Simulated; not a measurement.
# NbAgO₃: crystal structure

NbAgO₃ (space group R3m, No. 160); a = 5.596 Å and c = 6.870 Å. Cell and atoms were relaxed with PBEsol.

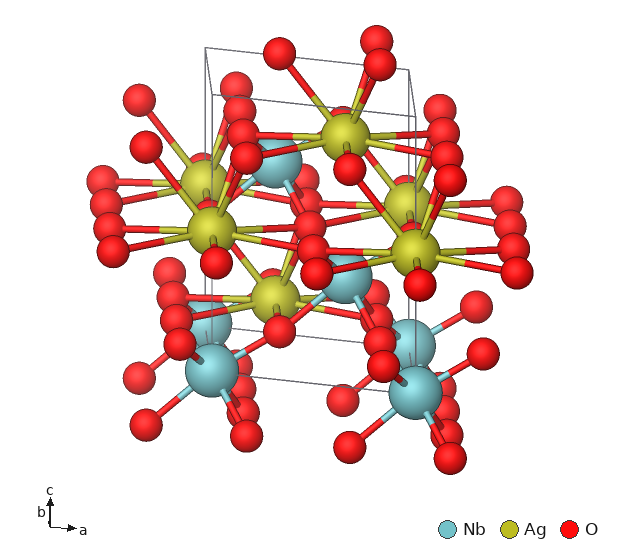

Thin lines mark the conventional cell. Atoms beyond the cell are drawn where they complete the neighbours of those inside.

## Read from the plot

1. How many O atoms surround each Nb, and how are they arranged?
2. How many O atoms surround each Ag, and how far away?
3. And seen from O: to which atoms is it bound?

## Answers

1. Six O, at the corners of a distorted octahedron, three at 1.89 Å and three at 2.08 Å.
2. Nine O, three at 2.63 Å and six at 2.81 Å.
3. To three Ag and two Nb.

Whether NbAgO₃ takes this structure at room conditions isn't tested here.

Measured cost: 35 s on 4 threads of Arm Neoverse V2, shared host (cell relaxation, PBEsol, NbAgO3, 5 atoms, k-mesh 8×8×8, cutoff 420 eV).
